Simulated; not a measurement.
CH8AlNSi: molecular dynamics (part 1 of 2)

- system: CH8AlNSi
- method: RKS BLYP/6-31G*

The geometry comes from this level: PBE0-D4/def2-TZVP.

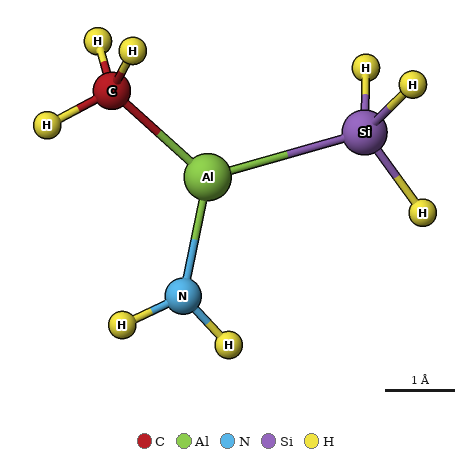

*The starting structure (ball-and-stick view, seen at a tilt). Sticks mark near contacts.*

Bond lengths as drawn: Al–C 1.95 Å, Al–N 1.77 Å, Al–Si 2.46 Å, C–H 1.09 Å, H–N 1.01 Å and H–Si 1.49 Å.

## Key numbers

| quantity | value |
| --- | --- |
| outcome | finished |
| mean temperature over the second half | 352 K |
| trajectory | 30 steps, 30 fs |
| ensemble | nvt_langevin |
| temperature in the input | 500 K |
| time step | 1 fs |
| potential energy (last step) | −17129.5467 eV |
| SCF solution under orbital rotations (last step) | stable |
| largest force (length of the vector) (last step) | 2.397 eV/Å |
| dipole moment (last step) | 2.47 D |
| hardware | 4 threads of Arm Neoverse V1, 23 GiB of memory available, shared host |
| wall time | 29 s (CPU time 1.8 min) |
| peak memory | 0.45 GiB |

## Notes

So short a trajectory is not equilibrated. The logged temperature at the start can lie below the typed one, since it is counted over all degrees of freedom.

## Input
```yaml
crystal:
  periodic: [false, false, false]
  atoms:
    - {symbol: C, position_ang: [-1.006882, 1.755473, 0.106565]}
    - {symbol: Al, position_ang: [-0.047350, 0.069835, 0.322865]}
    - {symbol: N, position_ang: [0.261268, -0.559169, 1.949526]}
    - {symbol: Si, position_ang: [0.794457, -1.292373, -1.538632]}
    - {symbol: H, position_ang: [-1.924466, 1.614577, -0.473628]}
    - {symbol: H, position_ang: [-1.283716, 2.202514, 1.065114]}
    - {symbol: H, position_ang: [-0.402064, 2.485781, -0.440422]}
    - {symbol: H, position_ang: [0.746844, -1.419511, 2.146193]}
    - {symbol: H, position_ang: [-0.017090, -0.114095, 2.809784]}
    - {symbol: H, position_ang: [1.783939, -0.547006, -2.372379]}
    - {symbol: H, position_ang: [-0.299520, -1.711577, -2.464465]}
    - {symbol: H, position_ang: [1.471481, -2.539651, -1.076522]}
basis:
  gaussian: {orbitals: "6-31G*"}
hamiltonian: {xc: {name: BLYP}}
md: {timestep: 1 fs, n_steps: 30, ensemble: nvt_langevin, temperature: 500, initial_velocities: maxwell_boltzmann, friction: 0.01, seed: 662}
```

Launched with:
```bash
dft run in.yaml --threads 4 --pin off --events-out ev --progress --plain --max-ram 10444MiB
```

## Log
```
Functional definition: BLYP
  name "BLYP"
  cite "Becke, Phys. Rev. A 38, 3098 (1988) doi:10.1103/PhysRevA.38.3098"
  cite "Lee, Yang & Parr, Phys. Rev. B 37, 785 (1988) doi:10.1103/PhysRevB.37.785"
  parameter beta = 0.0042
  parameter a = 0.04918
  parameter b = 0.132
  parameter c = 0.2533
  parameter d = 0.349
  exchange = b88_x(beta = beta)
  correlation = lyp_c(a = a, b = b, c = c, d = d)
1117 factors; their error is unknown
mean field evaluation 1: about -17113.5109 eV, gradient 8.7e1 eV
mean field evaluation 2: about -17054.9955 eV, gradient 1.5e2 eV
mean field evaluation 4: about -17129.6431 eV, gradient 1.7e1 eV
mean field evaluation 8: about -17130.3255 eV, gradient 1.6e-1 eV
mean field evaluation 16: about -17130.2605 eV, gradient 1.4e-4 eV
mean field -17130.26054832 eV, -629.5254638431 hartree, gradient 3.6e-5 eV, S^2 0.000000; 0 other end points of the search recorded, 0 dependent functions left out
the calculation of the forces begins
reference -17130.26092165 eV, -629.5254775627 hartree; 24, 24 occupied and 60, 60 virtual orbitals, 1117 factors
md step     0: t =     0.00 fs  T =   458.3 K  F+E_penalty+E_count = -17130.26054832 eV  E_kin = 0.710930 eV  (27 SCF iters)
these checks for a lower state are left out or cut short: starts, cluster_reference, orbital_swaps, neighbouring_geometries, increment
1117 factors; their error is unknown
mean field -17130.21630120 eV, -629.5238377916 hartree, gradient 2.1e-5 eV, S^2 0.000000; 0 other end points of the search recorded, 0 dependent functions left out
the calculation of the forces begins
reference -17130.21667550 eV, -629.5238515468 hartree; 24, 24 occupied and 60, 60 virtual orbitals, 1117 factors
md step     1: t =     1.00 fs  T =   434.0 K  F+E_penalty+E_count = -17130.21630120 eV  E_kin = 0.673255 eV  (28 SCF iters)
[... from here on the SCF iterations and repeated set-up lines of each step are left out, up to the last step ...]
md step     2: t =     2.00 fs  T =   341.1 K  F+E_penalty+E_count = -17130.09864804 eV  E_kin = 0.529156 eV  (28 SCF iters)
md step     3: t =     3.00 fs  T =   295.3 K  F+E_penalty+E_count = -17130.00574750 eV  E_kin = 0.458075 eV  (28 SCF iters)
md step     4: t =     4.00 fs  T =   291.4 K  F+E_penalty+E_count = -17129.97717587 eV  E_kin = 0.451933 eV  (28 SCF iters)
md step     5: t =     5.00 fs  T =   304.6 K  F+E_penalty+E_count = -17129.97231585 eV  E_kin = 0.472462 eV  (28 SCF iters)
md step     6: t =     6.00 fs  T =   266.3 K  F+E_penalty+E_count = -17129.90759243 eV  E_kin = 0.413095 eV  (29 SCF iters)
md step     7: t =     7.00 fs  T =   223.7 K  F+E_penalty+E_count = -17129.80261648 eV  E_kin = 0.347047 eV  (29 SCF iters)
md step     8: t =     8.00 fs  T =   236.3 K  F+E_penalty+E_count = -17129.78589744 eV  E_kin = 0.366548 eV  (28 SCF iters)
md step     9: t =     9.00 fs  T =   291.4 K  F+E_penalty+E_count = -17129.85465475 eV  E_kin = 0.451943 eV  (29 SCF iters)
md step    10: t =    10.00 fs  T =   291.3 K  F+E_penalty+E_count = -17129.86814695 eV  E_kin = 0.451859 eV  (29 SCF iters)
md step    11: t =    11.00 fs  T =   274.4 K  F+E_penalty+E_count = -17129.82248546 eV  E_kin = 0.425558 eV  (28 SCF iters)
md step    12: t =    12.00 fs  T =   273.5 K  F+E_penalty+E_count = -17129.79610173 eV  E_kin = 0.424251 eV  (28 SCF iters)
md step    13: t =    13.00 fs  T =   318.0 K  F+E_penalty+E_count = -17129.84087443 eV  E_kin = 0.493320 eV  (28 SCF iters)
md step    14: t =    14.00 fs  T =   376.2 K  F+E_penalty+E_count = -17129.91271963 eV  E_kin = 0.583570 eV  (28 SCF iters)
md step    15: t =    15.00 fs  T =   377.0 K  F+E_penalty+E_count = -17129.90241940 eV  E_kin = 0.584770 eV  (29 SCF iters)
md step    16: t =    16.00 fs  T =   361.2 K  F+E_penalty+E_count = -17129.78687399 eV  E_kin = 0.560228 eV  (29 SCF iters)
md step    17: t =    17.00 fs  T =   309.1 K  F+E_penalty+E_count = -17129.68738223 eV  E_kin = 0.479499 eV  (29 SCF iters)
md step    18: t =    18.00 fs  T =   346.5 K  F+E_penalty+E_count = -17129.71171772 eV  E_kin = 0.537514 eV  (29 SCF iters)
md step    19: t =    19.00 fs  T =   384.9 K  F+E_penalty+E_count = -17129.78464786 eV  E_kin = 0.597061 eV  (28 SCF iters)
md step    20: t =    20.00 fs  T =   409.7 K  F+E_penalty+E_count = -17129.81014058 eV  E_kin = 0.635481 eV  (29 SCF iters)
md step    21: t =    21.00 fs  T =   386.5 K  F+E_penalty+E_count = -17129.77658521 eV  E_kin = 0.599577 eV  (30 SCF iters)
md step    22: t =    22.00 fs  T =   390.5 K  F+E_penalty+E_count = -17129.74236092 eV  E_kin = 0.605654 eV  (29 SCF iters)
md step    23: t =    23.00 fs  T =   369.1 K  F+E_penalty+E_count = -17129.74548576 eV  E_kin = 0.572498 eV  (29 SCF iters)
md step    24: t =    24.00 fs  T =   369.6 K  F+E_penalty+E_count = -17129.75746076 eV  E_kin = 0.573332 eV  (28 SCF iters)
md step    25: t =    25.00 fs  T =   357.6 K  F+E_penalty+E_count = -17129.69583919 eV  E_kin = 0.554643 eV  (29 SCF iters)
md step    26: t =    26.00 fs  T =   301.2 K  F+E_penalty+E_count = -17129.55556700 eV  E_kin = 0.467160 eV  (29 SCF iters)
md step    27: t =    27.00 fs  T =   274.1 K  F+E_penalty+E_count = -17129.46595005 eV  E_kin = 0.425176 eV  (28 SCF iters)
md step    28: t =    28.00 fs  T =   311.2 K  F+E_penalty+E_count = -17129.49604063 eV  E_kin = 0.482727 eV  (29 SCF iters)
md step    29: t =    29.00 fs  T =   352.5 K  F+E_penalty+E_count = -17129.54077174 eV  E_kin = 0.546734 eV  (29 SCF iters)
these checks for a lower state are left out or cut short: starts, cluster_reference, orbital_swaps, neighbouring_geometries, increment
1117 factors; their error is unknown
mean field -17129.54627596 eV, -629.4992148182 hartree, gradient 1.2e-5 eV, S^2 0.000000; 0 other end points of the search recorded, 0 dependent functions left out
the calculation of the forces begins
reference -17129.54665967 eV, -629.4992289192 hartree; 24, 24 occupied and 60, 60 virtual orbitals, 1117 factors
1117 factors; their error is unknown
mean field evaluation 256: about -17129.6128 eV, gradient 2.1e-1 eV
mean field -17129.54627596 eV, -629.4992148182 hartree, gradient 1.3e-5 eV, S^2 0.000000; 1 other end points of the search recorded, 0 dependent functions left out
the calculation of the forces begins
reference -17129.54665967 eV, -629.4992289192 hartree; 24, 24 occupied and 60, 60 virtual orbitals, 1117 factors
md step    30: t =    30.00 fs  T =   338.2 K  F+E_penalty+E_count = -17129.54627596 eV  E_kin = 0.524553 eV  (29 SCF iters)
```

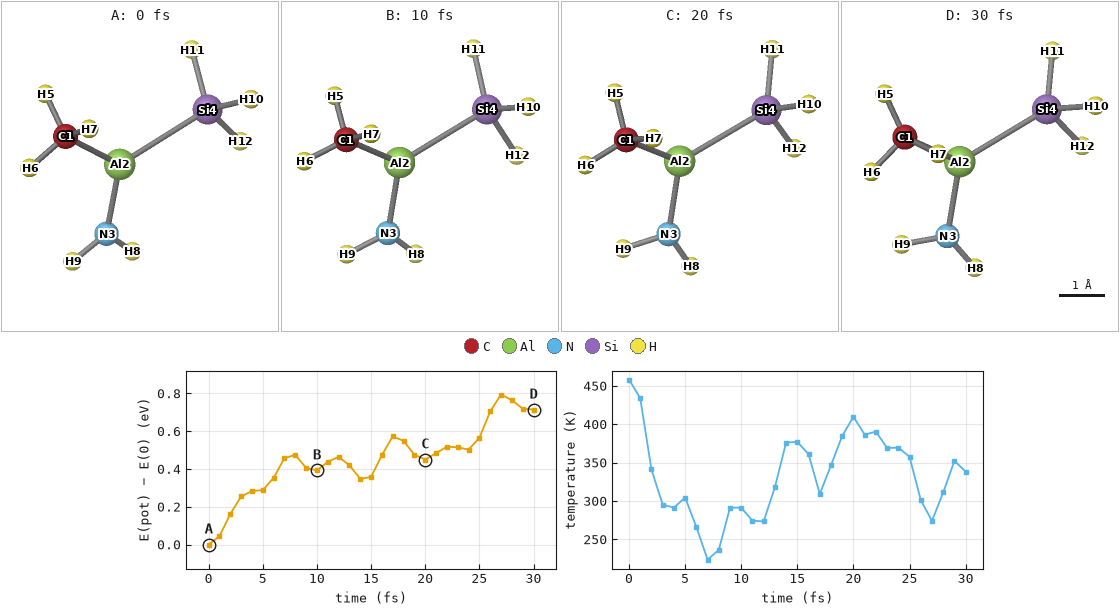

*Frames of the molecular dynamics (ball-and-stick, seen at a tilt) above the curves, on which the letters mark them.*

The trajectory kept here has 31 frames over 30 fs. The temperature starts at 458 K, ranges from 224 to 458 K and averages 352 K over the second half. The potential energy ends 0.714 eV above its first value. After an unweighted best fit of the last frame on the first, the root-mean-square displacement is 0.30 Å, and H7 has moved furthest (0.50 Å).

```
Total energy: -17129.54665967 eV, -629.4992289192 hartree
Atom 0 at    -1.082253     1.705273     0.027996 Å, force     2.149039    -0.245620     1.032011 eV/Å
Atom 1 at    -0.090493    -0.008515     0.230036 Å, force    -0.377469    -0.164116     0.659771 eV/Å
Atom 2 at     0.335409    -0.496617     1.949234 Å, force    -0.776324     0.650192    -0.552392 eV/Å
Atom 3 at     0.834490    -1.320180    -1.546904 Å, force     1.533402    -0.971838    -0.541701 eV/Å
Atom 4 at    -1.915156     1.891728    -0.640732 Å, force     0.111600     0.221186    -0.570537 eV/Å
Atom 5 at    -1.315741     2.064163     1.031546 Å, force    -0.522007     0.086332     0.435642 eV/Å
Atom 6 at    -0.089165     2.275954    -0.137062 Å, force    -1.388178    -0.014019    -0.680128 eV/Å
Atom 7 at     1.100758    -1.067988     2.378576 Å, force    -1.199648     0.696026    -0.101900 eV/Å
Atom 8 at    -0.409130    -0.042587     2.549961 Å, force     1.525563    -0.901121     0.183857 eV/Å
Atom 9 at     1.950787    -0.644360    -2.315268 Å, force    -0.208738     0.298167     0.011416 eV/Å
Atom 10 at     0.148856    -2.092757    -2.616541 Å, force    -0.613906     0.153113    -0.141537 eV/Å
Atom 11 at     1.681882    -2.463223    -0.993937 Å, force    -0.233335     0.191697     0.265498 eV/Å
Dipole moment:    -0.194927     0.231342     0.414972 e Å
```

## Trajectory as extended XYZ (Å, eV, eV/Å), 31 frames, from step=0 to step=30
```
12
Properties=species:S:1:pos:R:3:forces:R:3 step=0 time_fs=0.0 energy=-17130.26055 temperature=458.3
C    -1.0069    1.7555    0.1066    0.0096  -0.0145  -0.0085
Al   -0.0474    0.0698    0.3229    0.0146  -0.0005  -0.4813
N     0.2613   -0.5592    1.9495   -0.0006   0.0025  -0.0109
Si    0.7945   -1.2924   -1.5386   -0.0483   0.0761   0.1019
H    -1.9245    1.6146   -0.4736   -0.2933  -0.0232  -0.1654
H    -1.2837    2.2025    1.0651   -0.1030   0.1681   0.2946
H    -0.4021    2.4858   -0.4404    0.1736   0.2449  -0.1553
H     0.7468   -1.4195    2.1462    0.3007  -0.5333   0.1412
H    -0.0171   -0.1141    2.8098   -0.1746   0.2753   0.5420
H     1.7839   -0.5470   -2.3724    0.1370   0.0657  -0.1335
H    -0.2995   -1.7116   -2.4645   -0.1181  -0.0770  -0.1443
H     1.4715   -2.5397   -1.0765    0.1023  -0.1843   0.0197
12
Properties=species:S:1:pos:R:3:forces:R:3 step=1 time_fs=1.0 energy=-17130.21630 temperature=434.0
C    -1.0007    1.7571    0.1081   -0.2764  -0.1540   0.6565
Al   -0.0521    0.0676    0.3204    0.0777   0.0860  -0.5022
N     0.2618   -0.5547    1.9438   -0.0224  -0.0770   1.2691
Si    0.7956   -1.2936   -1.5376   -0.3543   0.4462   0.1082
H    -1.9073    1.5614   -0.4722   -0.3148   0.1615  -0.2434
H    -1.3034    2.2122    1.0722    0.0031  -0.0707  -0.1127
H    -0.3967    2.4853   -0.4204    0.2698   0.4639  -0.4203
H     0.7749   -1.4273    2.1258   -0.2064   0.2894   0.1908
H    -0.0565   -0.0895    2.8235    0.3844  -0.5564  -0.6644
H     1.7920   -0.5401   -2.3421    0.1971   0.1105  -0.2474
H    -0.3053   -1.7116   -2.4579   -0.0462  -0.1006  -0.1550
H     1.4707   -2.4992   -1.0441    0.2883  -0.5986   0.1208
12
Properties=species:S:1:pos:R:3:forces:R:3 step=2 time_fs=2.0 energy=-17130.09865 temperature=341.1
C    -0.9957    1.7585    0.1100   -0.5594  -0.1849   1.0198
Al   -0.0567    0.0655    0.3176    0.1264   0.1756  -0.5086
N     0.2621   -0.5494    1.9384   -0.0355  -0.1820   1.9523
Si    0.7964   -1.2947   -1.5363   -0.6150   0.7422   0.0469
H    -1.8951    1.5127   -0.4717   -0.1940   0.3693  -0.2509
H    -1.3253    2.2256    1.0737    0.1036  -0.2791  -0.3977
H    -0.3880    2.4903   -0.4020    0.2396   0.5103  -0.5797
H     0.7977   -1.4299    2.1075   -0.5713   0.8177   0.2729
H    -0.0944   -0.0706    2.8281    0.7924  -1.0629  -1.3150
H     1.7993   -0.5323   -2.3160    0.2266   0.1329  -0.3229
H    -0.3115   -1.7113   -2.4556    0.0563  -0.1171  -0.1269
H     1.4746   -2.4633   -1.0115    0.4302  -0.9219   0.2098
12
Properties=species:S:1:pos:R:3:forces:R:3 step=3 time_fs=3.0 energy=-17130.00575 temperature=295.3
C    -0.9920    1.7595    0.1127   -0.6885  -0.0511   1.1290
Al   -0.0614    0.0637    0.3143    0.1802   0.2325  -0.4596
N     0.2631   -0.5437    1.9352   -0.0098  -0.3022   1.9991
Si    0.7965   -1.2957   -1.5351   -0.7202   0.8390   0.0685
H    -1.8839    1.4701   -0.4709   -0.0673   0.5656  -0.2645
H    -1.3505    2.2392    1.0703    0.2064  -0.4406  -0.5739
H    -0.3757    2.4997   -0.3879    0.0571   0.3540  -0.5879
H     0.8148   -1.4253    2.0935   -0.7651   1.0463   0.3652
H    -0.1239   -0.0615    2.8179    0.9774  -1.2250  -1.3918
H     1.8043   -0.5236   -2.2927    0.2493   0.1475  -0.3844
H    -0.3161   -1.7104   -2.4532    0.1305  -0.1467  -0.1159
H     1.4852   -2.4374   -0.9773    0.4500  -1.0193   0.2162
12
Properties=species:S:1:pos:R:3:forces:R:3 step=4 time_fs=4.0 energy=-17129.97718 temperature=291.4
C    -0.9887    1.7597    0.1160   -0.6973   0.1758   1.0508
Al   -0.0662    0.0620    0.3105    0.2458   0.2484  -0.3613
N     0.2652   -0.5381    1.9336    0.0506  -0.3849   1.4332
Si    0.7958   -1.2964   -1.5339   -0.6399   0.7491   0.1501
H    -1.8735    1.4336   -0.4694    0.0433   0.7355  -0.2938
H    -1.3773    2.2485    1.0634    0.3113  -0.5334  -0.6578
H    -0.3605    2.5101   -0.3797   -0.2281   0.0705  -0.4797
H     0.8263   -1.4106    2.0834   -0.7449   0.9309   0.4685
H    -0.1446   -0.0652    2.7909    0.8979  -1.0503  -0.9180
H     1.8116   -0.5153   -2.2726    0.2256   0.1289  -0.4085
H    -0.3194   -1.7112   -2.4519    0.1979  -0.1744  -0.1055
H     1.5015   -2.4216   -0.9411    0.3377  -0.8961   0.1219
12
Properties=species:S:1:pos:R:3:forces:R:3 step=5 time_fs=5.0 energy=-17129.97232 temperature=304.6
C    -0.9859    1.7590    0.1194   -0.5775   0.4411   0.7112
Al   -0.0709    0.0602    0.3059    0.3150   0.2402  -0.2256
N     0.2675   -0.5331    1.9330    0.1717  -0.4040   0.2608
Si    0.7940   -1.2970   -1.5322   -0.3786   0.5600   0.2577
H    -1.8628    1.4037   -0.4725    0.1526   0.8797  -0.2908
H    -1.4007    2.2535    1.0508    0.3594  -0.5357  -0.6029
H    -0.3436    2.5212   -0.3794   -0.5777  -0.3113  -0.2723
H     0.8307   -1.3855    2.0774   -0.4569   0.4222   0.5867
H    -0.1553   -0.0798    2.7525    0.4785  -0.5252   0.1083
H     1.8203   -0.5053   -2.2580    0.1351   0.0530  -0.3734
H    -0.3215   -1.7116   -2.4523    0.2522  -0.2041  -0.0964
H     1.5211   -2.4154   -0.9030    0.1261  -0.6160  -0.0632
12
Properties=species:S:1:pos:R:3:forces:R:3 step=6 time_fs=6.0 energy=-17129.90759 temperature=266.3
C    -0.9841    1.7571    0.1241   -0.3900   0.5757   0.1410
Al   -0.0751    0.0578    0.3011    0.3661   0.2244  -0.0930
N     0.2702   -0.5289    1.9324    0.3678  -0.3653  -1.3152
Si    0.7917   -1.2982   -1.5308   -0.0397   0.3349   0.3964
H    -1.8527    1.3827   -0.4800    0.2553   0.9803  -0.2577
H    -1.4199    2.2518    1.0320    0.3097  -0.4110  -0.3462
H    -0.3283    2.5290   -0.3828   -0.8745  -0.6461  -0.0539
H     0.8304   -1.3550    2.0759    0.0656  -0.3934   0.7142
H    -0.1583   -0.0992    2.7136   -0.2512   0.2550   1.5194
H     1.8268   -0.4930   -2.2473    0.0278  -0.0466  -0.3166
H    -0.3209   -1.7143   -2.4544    0.2858  -0.2327  -0.0930
H     1.5422   -2.4164   -0.8647   -0.1227  -0.2750  -0.2953
12
Properties=species:S:1:pos:R:3:forces:R:3 step=7 time_fs=7.0 energy=-17129.80262 temperature=223.7
C    -0.9831    1.7551    0.1286   -0.2250   0.4747  -0.3776
Al   -0.0790    0.0548    0.2968    0.3854   0.2174  -0.0031
N     0.2743   -0.5251    1.9303    0.4378  -0.1566  -2.4707
Si    0.7890   -1.2998   -1.5302    0.2876   0.1022   0.5522
H    -1.8409    1.3717   -0.4884    0.2670   0.9994  -0.2637
H    -1.4369    2.2446    1.0118    0.2014  -0.2063   0.0136
H    -0.3203    2.5266   -0.3857   -0.9782  -0.7512   0.0624
H     0.8311   -1.3268    2.0823    0.6310  -1.2175   0.8106
H    -0.1612   -0.1167    2.6885   -0.8904   0.8685   2.5628
H     1.8309   -0.4820   -2.2387   -0.0591  -0.1349  -0.2694
H    -0.3156   -1.7241   -2.4591    0.3013  -0.2488  -0.0912
H     1.5625   -2.4218   -0.8280   -0.3588   0.0532  -0.5261
12
Properties=species:S:1:pos:R:3:forces:R:3 step=8 time_fs=8.0 energy=-17129.78590 temperature=236.3
C    -0.9830    1.7538    0.1317   -0.0708   0.1525  -0.7628
Al   -0.0828    0.0511    0.2928    0.3657   0.2397   0.0403
N     0.2794   -0.5208    1.9261    0.2445   0.1155  -2.2496
Si    0.7864   -1.3009   -1.5294    0.5632  -0.1012   0.6756
H    -1.8241    1.3721   -0.5004    0.1369   0.9150  -0.3295
H    -1.4530    2.2343    0.9908    0.0400   0.0474   0.4302
H    -0.3226    2.5136   -0.3884   -0.8512  -0.6016   0.0625
H     0.8380   -1.3104    2.0985    0.8195  -1.4674   0.7904
H    -0.1728   -0.1265    2.6858   -0.8813   0.8388   2.3802
H     1.8323   -0.4703   -2.2319   -0.1257  -0.2156  -0.2257
H    -0.3064   -1.7375   -2.4659    0.3060  -0.2522  -0.0856
H     1.5786   -2.4298   -0.7952   -0.5468   0.3290  -0.7260
12
Properties=species:S:1:pos:R:3:forces:R:3 step=9 time_fs=9.0 energy=-17129.85465 temperature=291.4
C    -0.9831    1.7515    0.1345   -0.0399  -0.2464  -0.9703
Al   -0.0866    0.0471    0.2890    0.3170   0.2653   0.0363
N     0.2844   -0.5163    1.9197   -0.0879   0.1492  -0.5746
Si    0.7846   -1.3015   -1.5284    0.7203  -0.2612   0.7508
H    -1.8054    1.3821   -0.5155   -0.0630   0.7531  -0.4129
H    -1.4700    2.2251    0.9717   -0.1059   0.2698   0.7805
H    -0.3338    2.4924   -0.3919   -0.5353  -0.2595  -0.0233
H     0.8542   -1.3088    2.1224    0.4215  -0.8901   0.5759
H    -0.1970   -0.1282    2.7062   -0.1333   0.2101   0.9776
H     1.8304   -0.4607   -2.2245   -0.1407  -0.2536  -0.2136
H    -0.2941   -1.7529   -2.4750    0.3113  -0.2425  -0.0673
H     1.5907   -2.4346   -0.7702   -0.6640   0.5059  -0.8592
```
